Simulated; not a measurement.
# Co: a relaxation

The task: find the equilibrium cell of Co.

Program: an electronic-structure code. Level of theory: DFT PBE, scalar-relativistic, plane waves, PAW. These are calculated values, not measurements.

## (1) The starting structure

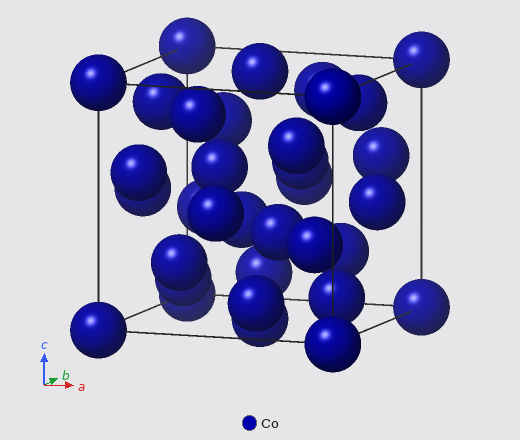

The starting structure, seen slightly off an axis (cobalt blue). Atoms on the faces are drawn again on the opposite ones. The cell drawn here is the conventional one.

Coordinates:

```
Co
1.0
     0.00000    3.21737    3.21737
     3.21737    0.00000    3.21737
     3.21737    3.21737    0.00000
Co
6
Direct
  0.25000 0.25000 0.25000
  0.00000 0.00000 0.00000
  0.62500 0.62500 0.12500
  0.62500 0.12500 0.62500
  0.12500 0.62500 0.62500
  0.62500 0.62500 0.62500
```

Source of the structure: the Materials Project (structure only).

## (2) Quick check of gap, pressure and forces

Input file input.yaml:

```yaml
crystal:
  lattice:
    - [0.0, 3.21737176, 3.21737176]
    - [3.21737176, 0.0, 3.21737176]
    - [3.21737176, 3.21737176, 0.0]
  atoms:
    - { symbol: Co, position: [0.25, 0.25, 0.25], spin: 3.0 }
    - { symbol: Co, position: [0.0, 0.0, 0.0], spin: 3.0 }
    - { symbol: Co, position: [0.625, 0.625, 0.125], spin: 3.0 }
    - { symbol: Co, position: [0.625, 0.125, 0.625], spin: 3.0 }
    - { symbol: Co, position: [0.125, 0.625, 0.625], spin: 3.0 }
    - { symbol: Co, position: [0.625, 0.625, 0.625], spin: 3.0 }
basis:
  ecutwfc: 420
kpoints:
  mp_grid: { grid: [6, 6, 6] }
hamiltonian:
  xc: pbe
scf:
  occupations: { method: gaussian, width: 0.1 }
  lower_state_search: "off"
output:
  forces: true
  stress: true
  eigenvalues: true
  populations: true
magnetization:
  spin_polarized: true
```

On the command line:

```
dft run input.yaml --threads 2 --pin off --max-ram 5120MiB --backend cpu --events-out ev --progress --plain --runs-dir out
```

Log (excerpt; [...] marks lines left out):

```text
[...]
SCF converged after 18 iterations
an eigenvalue changed by more than its tolerance at an iteration that met the thresholds in force, so the SCF went on 2 times, its first undamped step at iteration 16: the last check found none over its tolerance
Magnetization: 10.2361 μB (56.1180 up, 45.8820 down)
Absolute magnetization: 11.1634 μB (∫|ρ↑−ρ↓|, with the PAW one-centre terms)
Spin contamination: 0.1721 ħ² per cell (⟨S²⟩ above its minimum at these occupations)
Per-site moments (μB) at R_I (Å): [(1.8007358629764485, 1.10042779058493), (1.8007358629764485, 1.10042779058493), (1.758014721712511, 0.9384479730013151), (1.758014721712511, 0.9384479730013151), (1.7580147217125126, 0.9384479730013151), (1.7580147217125117, 0.9384479730013151)]
Free energy (F): -30755.634751 eV
[...]
E sigma→0 (E₀):  -30755.615133 eV
Entropy (-TS):   -0.039236 eV (-6.539 meV/atom)
Fermi energy:    18.526946 eV
[...]
--- Forces (eV/Å), atoms counted from 1 ---
  atom   1  Co    -0.00000000     0.00000000     0.00000000
  atom   2  Co     0.00000000     0.00000000     0.00000000
  atom   3  Co     0.00000000    -0.00000000    -0.00000000
  atom   4  Co     0.00000000    -0.00000000    -0.00000000
  atom   5  Co     0.00000000    -0.00000000     0.00000000
  atom   6  Co     0.00000000    -0.00000000     0.00000000
[...]
--- Stress (GPa, compression-positive) ---
        7.471677      -0.000000       0.000000
        0.000000       7.471677       0.000000
        0.000000       0.000000       7.471677
  P = ⅓ Tr σ = 7.4717 GPa (74.717 kbar)
--- Band table (eV; the first three rows and the last of 32) ---
[...]
--- Löwdin populations: 6 sites ---
  site symbol       q [e]    m [muB]
     0     Co     16.7249     1.7907
     1     Co     16.7249     1.7907
     2     Co     16.8218     1.7596
     3     Co     16.8218     1.7596
     4     Co     16.8218     1.7596
     5     Co     16.8218     1.7596
  spilling = 0.012380 (of n_electrons = 102.000000)
```

Wall time 12 s (2 threads of Arm Neoverse V1, shared host); peak memory 0.43 GiB.

Site by site:

```csv
atom,moment in the atom's sphere (μB),Löwdin electrons
Co1,1.80,16.72
Co2,1.80,16.72
Co3,1.76,16.82
Co4,1.76,16.82
Co5,1.76,16.82
Co6,1.76,16.82
```

The Löwdin counts miss 1.26 of the 102 electrons, which the atomic orbitals do not span, so they are no charges.

The probe gives pressure 7.5 GPa, largest force 0.00 eV/Å, gap on this mesh none (metal). By this gap the next run takes a mesh of 10×10×10.

## (3) The relaxation

Input file input.yaml:

```yaml
crystal:
  lattice:
    - [0.0, 3.21737176, 3.21737176]
    - [3.21737176, 0.0, 3.21737176]
    - [3.21737176, 3.21737176, 0.0]
  atoms:
    - { symbol: Co, position: [0.25, 0.25, 0.25], spin: 1.98 }
    - { symbol: Co, position: [0.0, 0.0, 0.0], spin: 1.98 }
    - { symbol: Co, position: [0.625, 0.625, 0.125], spin: 1.93 }
    - { symbol: Co, position: [0.625, 0.125, 0.625], spin: 1.93 }
    - { symbol: Co, position: [0.125, 0.625, 0.625], spin: 1.93 }
    - { symbol: Co, position: [0.625, 0.625, 0.625], spin: 1.93 }
basis:
  ecutwfc: 420
kpoints:
  mp_grid: { grid: [10, 10, 10] }
hamiltonian:
  xc: pbe
scf:
  occupations: { method: gaussian, width: 0.1 }
output:
  forces: true
  stress: true
  eigenvalues: true
  populations: true
magnetization:
  spin_polarized: true
relax:
  adjacent_minimum: "off"
  f_tol: 0.005
  max_steps: 80
  cell: { stress_tol: 0.05 }
```

On the command line:

```
dft run input.yaml --threads 2 --pin off --max-ram 5120MiB --backend cpu --events-out ev --progress --plain --runs-dir out
```

Log:

```text
Warning: RAYON_NUM_THREADS=2 ignored (pool sized by the plan → 2); use --threads N
Engine: dft, aarch64-unknown-linux-gnu
Pseudopotentials: kind: paw
Pseudopotential: Co, paw, valence charge 17, recommended cutoff 420 eV (normal), Co.paw
Functional definition: PBE
  parameter kappa = 0.804
  parameter beta = 0.06672455060314922
  exchange = pbe_x(kappa = kappa, mu = beta*pi^2/3)
  correlation = pbe_c(beta = beta)
Crystal: 6 atoms, lattice volume = 66.609 Å³
Basis set: ecut = 420 eV, 1291 PW (Γ), exchange–correlation on 64×64×64 points (8 copies of the dense FFT grid, shifted against one another)
Bands: 69, of which v1, the nominal top of the filled ones, is band 51 counted from 1 (50 counted from 0)
Symmetry: 48 space group operations
Space group: Fd-3m (ITA 227), of the structure as read, at distance tolerance 4.1e-5 Å
Magnetic group: BNS 227.128 (UNI 1630), of the structure as read, at distance tolerance 4.1e-5 Å
k-points: 47 of 1000
Non-local potential: Co, projectors of the file, l = 0: 3, l = 1: 2, l = 2: 3, l = 3: 1
PAW form: soft (Blöchl's): semilocal exchange-correlation on the pseudo side does not see the compensation charge
PAW one-centre angular grid: Co, 590 points (default); XC on 64 Gauss nodes
Initial density: superposition of atomic densities (chi_scale 0.1, normalization cell)
Starting moments: Σ|m| = 11.68 μB on 6 of 6 sites
Initial wavefunctions: pseudopotential atomic-orbital guess
Functional: x = pbe(κ = 0.804, μ = 0.2195149727645171), c = pbe(β = 0.06672455060314922)
SCF iter   1: F=—  HF=-30753.091921 eV  |F-HF|=—  |Δ(HF+E_count)|=         —  Δρ=9.80e-2 (↑3.04e-2 ↓9.80e-2)  dr2=6.21e0  dr2_m=8.13e-1  M=11.185 μB ∫|m|=11.542 μB  β_m=0.30  ethr=3.10e-3  ⟨swp⟩=5.5  Hψ=21226  notcnv=0  defer=53
Mixer restart at iter 1: flushing history
preconditioner: auto → Kerker (q_TF=auto, 2.929 Å⁻¹)  [metal: Δε(μ)=0.015 eV  Ē_g=8.751 eV  σ=0.100 eV  W_gap=0.08  n_scr=26 (ndim 8)  ℏωp=33.4 eV  f_vac=0.000  D(μ)=6.42/eV (n_scr^D=64)]
spin=Collinear: Kerker preconditioning applied to the charge; magnetization (m = ρ↑ − ρ↓) channel mixes plain (no charge-response kernel on spin).
SCF iter   2: F=—  HF=-30751.499469 eV  |F-HF|=—  |Δ(HF+E_count)|=    1.59e0  Δρ=4.37e-2 (↑1.97e-2 ↓4.37e-2)  dr2=9.20e-1  dr2_m=5.07e-1  M=11.078 μB ∫|m|=11.570 μB  β_m=0.38  ethr=3.10e-3  ⟨swp⟩=2.6  Hψ=10607  notcnv=0  defer=715
SCF iter   3: F=—  HF=-30753.667641 eV  |F-HF|=—  |Δ(HF+E_count)|=    2.17e0  Δρ=2.10e-2 (↑2.10e-2 ↓1.55e-2)  dr2=4.37e-1  dr2_m=1.33e-1  M=10.849 μB ∫|m|=11.519 μB  β_m=0.61  ethr=9.02e-4  ⟨swp⟩=2.0  Hψ=7362  notcnv=0  defer=716
SCF iter   4: F=—  HF=-30755.408900 eV  |F-HF|=—  |Δ(HF+E_count)|=    1.74e0  Δρ=1.51e-2 (↑1.51e-2 ↓1.45e-2)  dr2=4.80e-1  dr2_m=6.23e-3  M=10.536 μB ∫|m|=11.382 μB  β_m=0.81  ethr=4.29e-4  ⟨swp⟩=2.0  Hψ=10144  notcnv=0  defer=735
SCF iter   5: F=—  HF=-30755.678435 eV  |F-HF|=—  |Δ(HF+E_count)|=   2.70e-1  Δρ=1.40e-2 (↑9.39e-3 ↓1.40e-2)  dr2=1.93e-1  dr2_m=5.41e-3  M=10.402 μB ∫|m|=11.286 μB  β_m=0.62  ethr=4.29e-4  ⟨swp⟩=2.0  Hψ=10034  notcnv=0  defer=737
SCF iter   6: F=—  HF=-30755.675449 eV  |F-HF|=—  |Δ(HF+E_count)|=         —  Δρ=7.28e-3 (↑3.31e-3 ↓7.28e-3)  dr2=1.47e-2  dr2_m=1.47e-2  M=10.372 μB ∫|m|=11.257 μB  β_m=0.62  ethr=1.89e-4  ⟨swp⟩=2.0  Hψ=9525  notcnv=0  defer=759
Mixer restart at iter 6: flushing history
SCF iter   7: F=—  HF=-30755.682905 eV  |F-HF|=—  |Δ(HF+E_count)|=   7.46e-3  Δρ=4.11e-3 (↑2.88e-3 ↓4.11e-3)  dr2=4.07e-3  dr2_m=6.43e-3  M=10.358 μB ∫|m|=11.251 μB  β_m=0.81  ethr=1.44e-5  ⟨swp⟩=2.0  Hψ=10894  notcnv=0  defer=759
SCF iter   8: F=—  HF=-30755.685224 eV  |F-HF|=—  |Δ(HF+E_count)|=   2.32e-3  Δρ=2.68e-3 (↑1.50e-3 ↓2.68e-3)  dr2=8.77e-3  dr2_m=2.53e-4  M=10.342 μB ∫|m|=11.243 μB  β_m=0.66  ethr=3.99e-6  ⟨swp⟩=2.0  Hψ=9666  notcnv=0  defer=759
SCF iter   9: F=—  HF=-30755.683315 eV  |F-HF|=—  |Δ(HF+E_count)|=   1.91e-3  Δρ=1.14e-3 (↑4.73e-4 ↓1.14e-3)  dr2=5.06e-4  dr2_m=1.39e-4  M=10.341 μB ∫|m|=11.243 μB  β_m=0.78  ethr=3.99e-6  ⟨swp⟩=2.0  Hψ=11303  notcnv=0  defer=759
SCF iter  10: F=—  HF=-30755.683868 eV  |F-HF|=—  |Δ(HF+E_count)|=   5.53e-4  Δρ=8.08e-4 (↑3.28e-4 ↓8.08e-4)  dr2=4.05e-4  dr2_m=5.81e-5  M=10.345 μB ∫|m|=11.246 μB  β_m=0.89  ethr=4.96e-7  ⟨swp⟩=2.0  Hψ=11117  notcnv=0  defer=759
SCF iter  11: F=—  HF=-30755.683916 eV  |F-HF|=—  |Δ(HF+E_count)|=   4.76e-5  Δρ=5.89e-4 (↑2.23e-4 ↓5.89e-4)  dr2=3.19e-4  dr2_m=2.34e-5  M=10.346 μB ∫|m|=11.247 μB  β_m=0.89  ethr=3.97e-7  ⟨swp⟩=2.1  Hψ=8346  notcnv=0  defer=759
SCF iter  12: F=—  HF=-30755.683895 eV  |F-HF|=—  |Δ(HF+E_count)|=   2.01e-5  Δρ=1.17e-4 (↑2.53e-5 ↓1.17e-4)  dr2=5.77e-6  dr2_m=2.01e-6  M=10.345 μB ∫|m|=11.247 μB  β_m=0.86  ethr=3.13e-7  ⟨swp⟩=2.2  Hψ=8673  notcnv=0  defer=759
SCF iter  13: F=—  HF=-30755.683898 eV  |F-HF|=—  |Δ(HF+E_count)|=   2.98e-6  Δρ=2.74e-5 (↑1.58e-5 ↓2.74e-5)  dr2=6.92e-7  dr2_m=3.73e-8  M=10.346 μB ∫|m|=11.247 μB  β_m=0.93  ethr=5.65e-9  ⟨swp⟩=1.8  Hψ=7844  notcnv=0  defer=759
SCF iter  14: F=—  HF=-30755.683899 eV  |F-HF|=—  |Δ(HF+E_count)|=   2.20e-7  Δρ=1.46e-5 (↑5.80e-6 ↓1.46e-5)  dr2=2.06e-7  dr2_m=1.43e-8  M=10.346 μB ∫|m|=11.247 μB  β_m=0.96  ethr=6.79e-10  ⟨swp⟩=1.0  Hψ=6486  notcnv=0  defer=759
SCF iter  15: F=—  HF=-30755.683899 eV  |F-HF|=—  |Δ(HF+E_count)|=   1.37e-8  Δρ=1.72e-6 (↑1.31e-6 ↓1.72e-6)  dr2=2.27e-9  dr2_m=1.53e-10  M=10.346 μB ∫|m|=11.247 μB  β_m=0.98  ethr=2.02e-10  ⟨swp⟩=2.2  Hψ=8853  notcnv=0  defer=759
SCF iter  16: F=-30755.683899 eV  HF=-30755.683899 eV  |F-HF|=1.32e-9  |Δ(HF+E_count)|=  4.44e-10  Δρ=1.58e-6 (↑7.80e-7 ↓1.58e-6)  dr2=1.72e-9  dr2_m=3.12e-10  M=10.346 μB ∫|m|=11.247 μB  ethr=2.23e-12  ⟨swp⟩=6.6  Hψ=24355  notcnv=0
SCF 1 converged in 16 iterations: F = -30755.683899 eV  dr2 = 1.72e-9
relax step   1: F+E_penalty+E_count = -30755.68389867 eV  Δ(F+E_penalty+E_count) = +0.000e0 eV  max|allowed force component| = 1.638e-18 eV/Å  Δτ_max = 0.0000 Å  P = +7.594 GPa  Ω = 66.609 Å³  (16 SCF iters, dr2 threshold 1.00e-7 eV, accepted)
[... from here on, the SCF cycles and remarks between the steps are left out ...]
relax step   2: F+E_penalty+E_count = -30755.72705093 eV  Δ(F+E_penalty+E_count) = -4.315e-2 eV  max|allowed force component| = 1.311e-17 eV/Å  Δτ_max = 0.0000 Å  P = +3.207 GPa  Ω = 67.946 Å³  energy of the carried Pulay correction = -1.599e-3 eV  (11 SCF iters, dr2 threshold 6.00e-7 eV, accepted)
relax step   3: F+E_penalty+E_count = -30755.73638183 eV  Δ(F+E_penalty+E_count) = -9.331e-3 eV  max|allowed force component| = 3.180e-18 eV/Å  Δτ_max = 0.0000 Å  P = +0.163 GPa  Ω = 68.958 Å³  energy of the carried Pulay correction = -2.788e-3 eV  (10 SCF iters, dr2 threshold 6.00e-7 eV, accepted)
relax step   4: F+E_penalty+E_count = -30755.73634651 eV  Δ(F+E_penalty+E_count) = +3.533e-5 eV  max|allowed force component| = 2.843e-18 eV/Å  Δτ_max = 0.0000 Å  P = +0.003 GPa  Ω = 69.012 Å³  energy of the carried Pulay correction = -2.852e-3 eV  (10 SCF iters, dr2 threshold 6.61e-8 eV, accepted)
relax step   5: F+E_penalty+E_count = -30755.73965201 eV  Δ(F+E_penalty+E_count) = -3.306e-3 eV  max|allowed force component| = 3.373e-18 eV/Å  Δτ_max = 0.0000 Å  P = +0.087 GPa  Ω = 69.012 Å³  stress off target by 8.73e-2 GPa  SCF on the basis re-selected at this cell (its energy is not comparable with the rows above)  (12 SCF iters)
relax step   6: F+E_penalty+E_count = -30755.73962603 eV  Δ(F+E_penalty+E_count) = +2.598e-5 eV  max|allowed force component| = 3.807e-18 eV/Å  Δτ_max = 0.0000 Å  P = +0.002 GPa  Ω = 69.042 Å³  energy of the carried Pulay correction = -3.435e-5 eV  (10 SCF iters, dr2 threshold 1.90e-8 eV, accepted)
relax step   7: F+E_penalty+E_count = -30755.73963708 eV  Δ(F+E_penalty+E_count) = -1.105e-5 eV  max|allowed force component| = 3.662e-18 eV/Å  Δτ_max = 0.0000 Å  P = +0.003 GPa  Ω = 69.042 Å³  stress off target by 2.63e-3 GPa  SCF on the basis re-selected at this cell (its energy is not comparable with the rows above)  (7 SCF iters)
basis re-selected at this cell: Δ(F+E_penalty+E_count) = -1.105e-5 eV, ΔP = +0.001 GPa vs the last step (what re-selecting the basis moved, of the pressure what is left beyond the Pulay correction that the steps carried, after the strain that the cell walked since its last selection, with what the two solves' SCF thresholds leave and, on support functions, any second-order correction that the steps lacked; it is no measure of the basis error at this ecutwfc). This SCF's stress stands 2.63e-3 GPa from its target on what of the cell is left free (relax.cell.stress_tol is 5.00e-2 GPa) and its largest allowed force component is 3.66e-18 eV/Å (relax.f_tol is 5.00e-3 eV/Å): within both
SCF converged after 7 iterations
Magnetization: 10.4528 μB (56.2264 up, 45.7736 down)
Absolute magnetization: 11.4153 μB (∫|ρ↑−ρ↓|, with the PAW one-centre terms)
Spin contamination: 0.1831 ħ² per cell (⟨S²⟩ above its minimum at these occupations)
Per-site moments (μB) at R_I (Å): [(1.8600792160218755, 1.1136679756201828), (1.8600792160218753, 1.1136679756201828), (1.78709192627554, 0.9497392407381017), (1.7870919262755385, 0.9497392407381017), (1.7870919262755403, 0.9497392407381017), (1.7870919262755391, 0.9497392407381017)]
Free energy (F): -30755.739637 eV
Harris-Foulkes:  -30755.739637 eV  (|F-HF|=1.82e-11)
Internal energy: -30755.707920 eV  (E = F + TS)
E sigma→0 (E₀):  -30755.723779 eV
Entropy (-TS):   -0.031717 eV (-5.286 meV/atom)
Fermi energy:    17.743175 eV
--- Per-component energies (eV) ---
  E_band       = -1592.512038
  E_kinetic    = 2716.087743
  E_local      = -17840.929467  (includes V_loc(G=0)·N_el)
  E_nonlocal   = 2730.520176
  E_hartree    = 7482.436662
  E_xc         = -951.361372
  E_vxc        = -1227.461985  (∫ρ·V_xc dr)
  E_paw        = -9093.846646  (= ΣΔE_a)
  E_vpaw       = -2935.602563  (= ΣTr[D̂ρ^β])
  E_aug_tail   = 0.000564  (compensation charges beyond the density's cutoff)
  E_ewald      = -15798.615580
  E_smearing   = -0.031717  (= −TS)
  E_closure    = -0.000000  (closes the sum)
  Σ components = -30755.739637   (vs F -30755.739637, Δ=0.00e0)
--- Forces (eV/Å), atoms counted from 1 ---
  atom   1  Co    -0.00000000     0.00000000    -0.00000000
  atom   2  Co    -0.00000000    -0.00000000     0.00000000
  atom   3  Co     0.00000000    -0.00000000     0.00000000
  atom   4  Co     0.00000000    -0.00000000    -0.00000000
  atom   5  Co     0.00000000    -0.00000000     0.00000000
  atom   6  Co     0.00000000    -0.00000000    -0.00000000
  max |Σ_I F_I| component: 8.67e-19 eV/Å
--- Stress (GPa, compression-positive) ---
        0.002625       0.000000       0.000000
        0.000000       0.002625       0.000000
        0.000000       0.000000       0.002625
  P = ⅓ Tr σ = 0.0026 GPa (0.026 kbar)
--- Band table (eV; the first three rows and the last of 94) ---
  k-point 0 ↑: bands = ["-78.8219", "-78.7259", "-78.7259", "-78.7259", "-78.5176", "-78.5120", "-42.3987", "-42.1697", "-42.1697", "-42.1697", "-42.0965", "-42.0965", "-41.8994", "-41.8994", "-41.8994", "-41.8073", "-41.8073", "-41.8073", "-41.7796", "-41.7796", "-41.7796", "-41.7444", "-41.7444", "-41.7444", "8.6741", "11.4994", "12.6375", "12.6375", "12.6375", "13.2565", "13.2565", "13.2565", "13.6965", "13.6965", "14.5209", "14.5209", "14.9637", "14.9637", "14.9637", "15.1208", "15.1208", "15.1208", "15.3473", "15.3473", "15.7851", "15.7851", "15.7851", "16.3303", "16.3303", "16.3303", "16.4929", "16.4929", "17.4071", "17.4071", "17.4071", "18.7353", "20.2971", "20.2971", "20.2971", "23.8632", "23.8632", "23.8632", "24.4035", "24.8299", "24.8299", "25.5039", "27.3816", "27.3816", "27.3816"]
[... 3 lines left out ...]
--- Relaxed structure (5 steps of the walk, 5 accepted, 2 SCFs on fresh bases) ---
  F+E_penalty+E_count = -30755.73963708 eV   max|allowed force component| = 3.662e-18 eV/Å   (the final SCF, on the basis selected at the relaxed cell)
  cell:  # Å, volume = 69.0425 Å³
    - [-6.130391793979529e-35, 3.256082702956969, 3.256082702956969]
    - [3.256082702956969, -1.6161860849938676e-34, 3.256082702956969]
    - [3.256082702956969, 3.256082702956969, 7.802288425371373e-35]
  atoms:
    - { symbol: Co, position: [0.25, 0.25, 0.25] }
    - { symbol: Co, position: [-3.3281263309884195e-34, 2.8507975356973554e-34, 1.3578064172015122e-34] }
    - { symbol: Co, position: [0.625, 0.625, 0.12499999999999989] }
    - { symbol: Co, position: [0.625, 0.12499999999999989, 0.625] }
    - { symbol: Co, position: [0.12499999999999989, 0.625, 0.625] }
    - { symbol: Co, position: [0.625, 0.625, 0.625] }
--- Löwdin populations: 6 sites ---
  site symbol       q [e]    m [muB]
     0     Co     16.7186     1.8511
     1     Co     16.7186     1.8511
     2     Co     16.8213     1.7875
     3     Co     16.8213     1.7875
     4     Co     16.8213     1.7875
     5     Co     16.8213     1.7875
  spilling = 0.012524 (of n_electrons = 102.000000)
```

Wall time 2.6 min (2 threads of Arm Neoverse V1, shared host); peak memory 0.63 GiB.

Step by step:

```
step  energy from step 1 (eV/cell)  largest force component (eV/Å)  pressure (GPa)  volume (Å³)
   1                        0.0000                          0.0000            7.59        66.61
   2                       -0.0432                          0.0000            3.21        67.95
   3                       -0.0525                          0.0000            0.16        68.96
   4                       -0.0524                          0.0000            0.00        69.01
   5                       -0.0558                          0.0000            0.09        69.01
   6                       -0.0557                          0.0000            0.00        69.04
   7                       -0.0557                          0.0000            0.00        69.04
```

Step 1 is the start. Steps 5, 7 each repeat the geometry before them on a plane-wave basis chosen anew, so the energy can jump there without any move.

Lengths and angles in the start's conventional setting:

|  | before | after | change |
| --- | --- | --- | --- |
| a (Å) | 6.435 | 6.512 | +1.2 % |
| b (Å) | 6.435 | 6.512 | +1.2 % |
| c (Å) | 6.435 | 6.512 | +1.2 % |
| volume (Å³/atom) | 11.10 | 11.51 | +3.7 % |
| shortest distance (Å) | 2.275 | 2.302 | +1.2 % |
| space group (0.01 Å) | Fd-3m | Fd-3m | same |

The run keeps the 48 symmetry operations of the start, so it could not have lowered the symmetry.

Site by site:

```csv
atom,moment in the atom's sphere (μB),Löwdin electrons
Co1,1.86,16.72
Co2,1.86,16.72
Co3,1.79,16.82
Co4,1.79,16.82
Co5,1.79,16.82
Co6,1.79,16.82
```

The Löwdin counts miss 1.28 of the 102 electrons, which the atomic orbitals do not span, so they are no charges.

[end of part 1 of 2]
